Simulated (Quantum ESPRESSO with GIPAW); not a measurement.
# NMR shielding of SiO₂ under strain

Quartz (SiO₂), space group P3₁21, No. 152. Shieldings were computed by the GIPAW method with PBEsol in Quantum ESPRESSO, with the atoms relaxed in each cell. The cell was strained in the basal plane alone, with the height of the cell held, from −1.5 to 1.5 %. Lines are parabolas through the points.

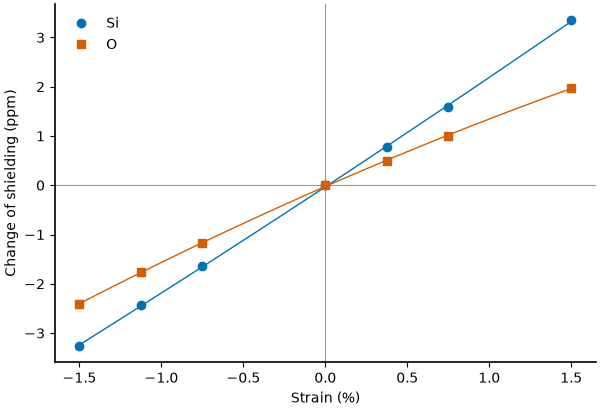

Si moves more, by 2.2 ppm for 1 % of strain near zero. More shielding means a lower shift, so its line moves to the right in the spectrum as the crystal is stretched. Zero strain is the given cell, which needn't be this functional's own rest cell.

Measured cost of this study's runs, whether or not they are used above (PBEsol, SiO2, 9 atoms, k-mesh 5×5×4, cutoff 55 Ry), all on 8 MPI ranks of Arm Neoverse V2, shared host:

| program | run | runs | wall time |
| --- | --- | --- | --- |
| Quantum ESPRESSO's pw.x | SCF | 7 | 45 to 64 s each |
| Quantum ESPRESSO's gipaw.x | NMR shieldings | 7 | 3.2 to 3.3 min each |

Each time is that of one step. Some steps read the files of earlier runs, which need not all be listed here.

[This study's Quantum ESPRESSO runs used a patched development version (8.0dev).]
